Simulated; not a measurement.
# Counting the atoms in a cell of Ga

Ga, tetragonal, space group I4/mmm (No. 139), a = 2.794 Å and c = 4.536 Å. Cell and atoms were relaxed with PBEsol.

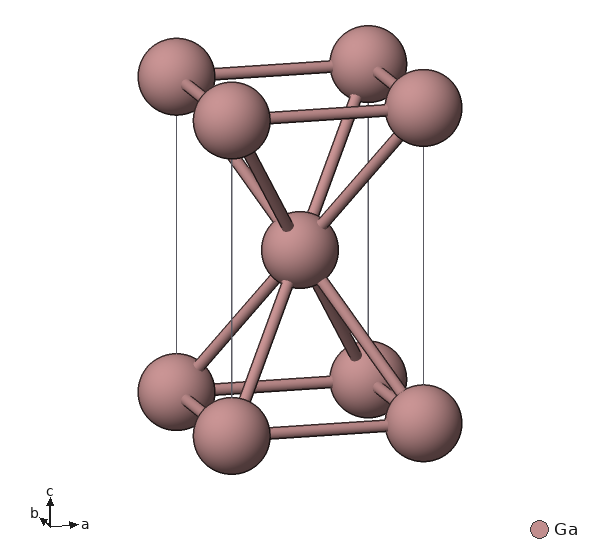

An atom on a face belongs half to this cell, one on an edge a quarter and one at a corner an eighth, since the neighbouring cells share it. That gives:

| element | place | drawn | share of each | atoms |
| --- | --- | --- | --- | --- |
| Ga | at a corner | 8 | 1/8 | 1 |
| Ga | inside | 1 | 1 | 1 |

So the cell holds 2 Ga.

Its volume is 35.40 Å³ and the atoms in it weigh 139.45 u, so the density is 139.45 × 1.6605 / 35.40 = 6.54 g/cm³.

Ga normally takes another structure (Cmce).

The underlying crystal structure is not the ambient form of Ga, or its cell was measured under non-ambient conditions.

Measured cost: 14 s on 4 threads of Intel Xeon Platinum 8488C (Sapphire Rapids), shared host (cell relaxation, PBEsol, Ga, 1 atom, k-mesh 24×24×24, cutoff 420 eV).
